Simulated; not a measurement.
## Energy of TaRu along a strain of the cell

System: TaRu (2 atoms in the cell).
Method: Kohn-Sham DFT of a periodic cell, PBEsol, all-electron LAPW, scalar-relativistic, no spin polarisation.

The 5 runs differ only in the geometry, by a strain of the cell at fixed fractional positions. Against run 3, the strain is εzz = η. The structure derives from an entry of the Crystallography Open Database.

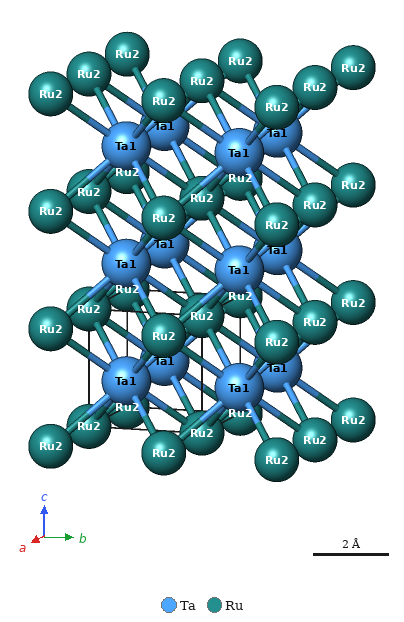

Figure 1. The structure of run 3 (ball-and-stick view of the cell of the calculation, repeated 2 × 2 × 3, seen slightly off an axis; atoms are numbered from 1 in the order of the input).

**Input of run 3**
```yaml
crystal:
  lattice:
    - [3.187, 0.0, 0.0]
    - [0.0, 3.187, 0.0]
    - [0.0, 0.0, 3.187]
  atoms:
    - { symbol: Ta, position: [0.5, 0.5, 0.5] }
    - { symbol: Ru, position: [0.0, 0.0, 0.0] }
kpoints:
  mp_grid: { grid: [8, 8, 8] }
scf:
  occupations: { method: fermi_dirac, width: 0.05 }
hamiltonian:
  xc: pbesol
  pseudopotentials: { kind: all_electron, lapw: { basis_error: 0.001 } }
output:
  forces: true
  stress: true
  eigenvalues: true
```

Command:
```bash
dft run input.yaml --threads 1 --pin off --max-ram 3072MiB --backend cpu --events-out ev --progress --plain --runs-dir out
```

Run 4 differs from it as follows:
```diff
-    - [0.0, 0.0, 3.187]
+    - [0.0, 0.0, 3.25074]
```

**Results, with one run withheld**

```csv
run,strain parameter η (%),"free energy per atom, from the lowest run given (meV)",pressure (GPa)
1,−4.0000,0.00,−0.62
2,−2.0000,12.81,−5.87
3,0.0000,33.39,−10.59
4,2.0000,?,?
5,4.0000,83.57,−18.81
```

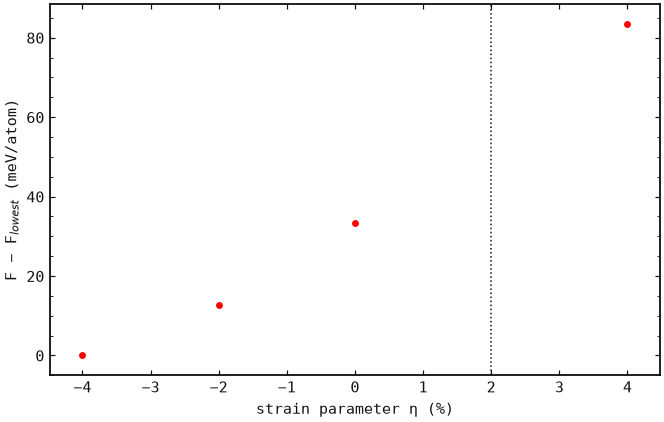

Figure 2. Free energy per atom of the runs given; the dotted line marks run 4.

What should run 4 give?

A quadratic polynomial in the coordinate, fitted to the 4 runs given, misses them by at most 1.04 meV per atom. With x = η + 0.5000, it reads F = 27.496 + 9.9459 x + 0.56528 x² (meV per atom). At run 4 it gives 55.89 meV per atom, and the run itself gives 55.81. The fit has no minimum inside this range.

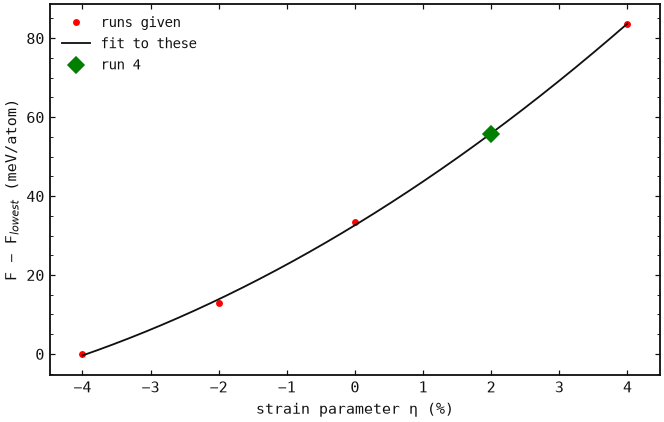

Figure 3. The fit and the withheld run.

**Output, shortened to warnings, some set-up lines, iterations and results (run 4)**
```
Basis set: ecut = 266.44922454268635 eV, 337 PW (Γ), exchange–correlation at level 2
Symmetry: 16 space group operations
k-points: 75 of 512
Initial density: superposition of atomic densities (chi_scale 0.1, normalization cell, long waves kept (reshape's long-wave potential 0.00 eV rms))
[...]
SCF iter   1: F=—  HF=-547677.914249 eV  |F-HF|=—  |Δ(HF+E_count)|=         —  Δρ=5.93e-2  dr2=1.31e0  ethr=1.90e-3  ⟨swp⟩=2.0  Hψ=19223  notcnv=0
SCF iter   2: F=—  HF=-547678.896030 eV  |F-HF|=—  |Δ(HF+E_count)|=   9.82e-1  Δρ=9.53e-2  dr2=5.80e0  ethr=1.90e-3  ⟨swp⟩=2.4  Hψ=9267  notcnv=0  recentre
SCF iter   3: F=—  HF=-547676.956267 eV  |F-HF|=—  |Δ(HF+E_count)|=    1.94e0  Δρ=2.21e-2  dr2=1.12e-1  ethr=1.63e-4  ⟨swp⟩=2.0  Hψ=15450  notcnv=0
SCF iter   4: F=—  HF=-547676.828469 eV  |F-HF|=—  |Δ(HF+E_count)|=         —  Δρ=7.21e-3  dr2=1.98e-2  ethr=1.63e-4  ⟨swp⟩=2.0  Hψ=9373  notcnv=0
SCF iter   5: F=—  HF=-547676.822136 eV  |F-HF|=—  |Δ(HF+E_count)|=   6.33e-3  Δρ=5.59e-3  dr2=9.86e-3  ethr=2.87e-5  ⟨swp⟩=2.0  Hψ=9333  notcnv=0
SCF iter   6: F=—  HF=-547676.826285 eV  |F-HF|=—  |Δ(HF+E_count)|=   4.15e-3  Δρ=4.25e-3  dr2=1.04e-2  ethr=1.43e-5  ⟨swp⟩=2.0  Hψ=9187  notcnv=0
SCF iter   7: F=—  HF=-547676.823737 eV  |F-HF|=—  |Δ(HF+E_count)|=   2.55e-3  Δρ=3.29e-3  dr2=6.92e-3  ethr=1.43e-5  ⟨swp⟩=2.0  Hψ=8361  notcnv=0
SCF iter   8: F=—  HF=-547676.822322 eV  |F-HF|=—  |Δ(HF+E_count)|=   1.41e-3  Δρ=5.12e-4  dr2=7.60e-5  ethr=1.00e-5  ⟨swp⟩=2.0  Hψ=8531  notcnv=0
SCF iter   9: F=—  HF=-547676.822283 eV  |F-HF|=—  |Δ(HF+E_count)|=   3.91e-5  Δρ=2.17e-4  dr2=1.03e-5  ethr=1.10e-7  ⟨swp⟩=2.0  Hψ=9334  notcnv=0
SCF iter  10: F=—  HF=-547676.822284 eV  |F-HF|=—  |Δ(HF+E_count)|=   5.59e-7  Δρ=1.74e-4  dr2=1.91e-5  ethr=1.49e-8  ⟨swp⟩=2.0  Hψ=9334  notcnv=0
SCF iter  11: F=—  HF=-547676.822281 eV  |F-HF|=—  |Δ(HF+E_count)|=   2.18e-6  Δρ=9.77e-5  dr2=6.11e-6  ethr=1.49e-8  ⟨swp⟩=2.0  Hψ=9334  notcnv=0
SCF iter  12: F=—  HF=-547676.822280 eV  |F-HF|=—  |Δ(HF+E_count)|=   1.08e-6  Δρ=3.00e-5  dr2=6.06e-7  ethr=8.85e-9  ⟨swp⟩=2.0  Hψ=9334  notcnv=0
SCF iter  13: F=-547676.822280 eV  HF=-547676.822280 eV  |F-HF|=4.96e-8  |Δ(HF+E_count)|=   9.32e-8  Δρ=8.72e-6  dr2=4.44e-8  ethr=8.78e-10  ⟨swp⟩=2.0  Hψ=9334  notcnv=0
SCF 1 converged in 13 iterations: F = -547676.822280 eV  dr2 = 4.44e-8
SCF converged after 13 iterations
Free energy (F): -547676.822280 eV
Harris-Foulkes:  -547676.822280 eV  (|F-HF|=4.96e-8)
Internal energy: -547676.797171 eV  (E = F + TS)
E sigma→0 (E₀):  -547676.809726 eV
Entropy (-TS):   -0.025109 eV (-12.555 meV/atom)
Fermi energy:    24.730338 eV
--- Per-component energies (eV) ---
  E_band       = -6625.562965
  E_kinetic    = 601881.704599
  E_xc         = -12073.376973
  E_electrostatic = -1137485.124797  (all electrons and nuclei)
  E_smearing   = -0.025109  (= −TS)
  E_closure    = 0.000000  (closes the sum)
  E_atoms      = -547655.755643  (free atoms, spherical and without spin; not in F)
  Σ components = -547676.822280   (vs F -547676.822280, Δ=0.00e0)
  Basis errors (estimates in eV, not in F): energy 2.5e-4 per atom: plane waves 2.2e-4 (1.1e-4 summed), levels above the bands 3.9e-82, relativity 3.5e-8, radial functions 3.5e-5, core shells 6.6e-7; eigenvalues (radial functions only) 3.5e-6; not estimated: angular momenta, meshes, grids; target …
--- Forces (eV/Å), atoms counted from 1 ---
  atom   1  Ta    -0.00000000     0.00000000     0.00000000
  atom   2  Ru    -0.00000000     0.00000000     0.00000000
  max |Σ_I F_I| component: 1.58e-30 eV/Å
--- Stress (GPa, compression-positive) ---
      -16.309972       0.000000       0.000000
        0.000000     -16.309972       0.000000
        0.000000       0.000000     -12.084577
  P = ⅓ Tr σ = -14.9015 GPa (-149.015 kbar)
```

Notes: Spin–orbit coupling is left out, which matters for Ta.

Timing: 5 timed runs behind this (PBEsol single point; inputs of 2 atoms) needed 31 to 80 s of wall time each (median 74 s), on one thread of Intel Xeon at 2.5 GHz (Skylake/Cascade Lake). The hosts were shared, and the program was a development build.
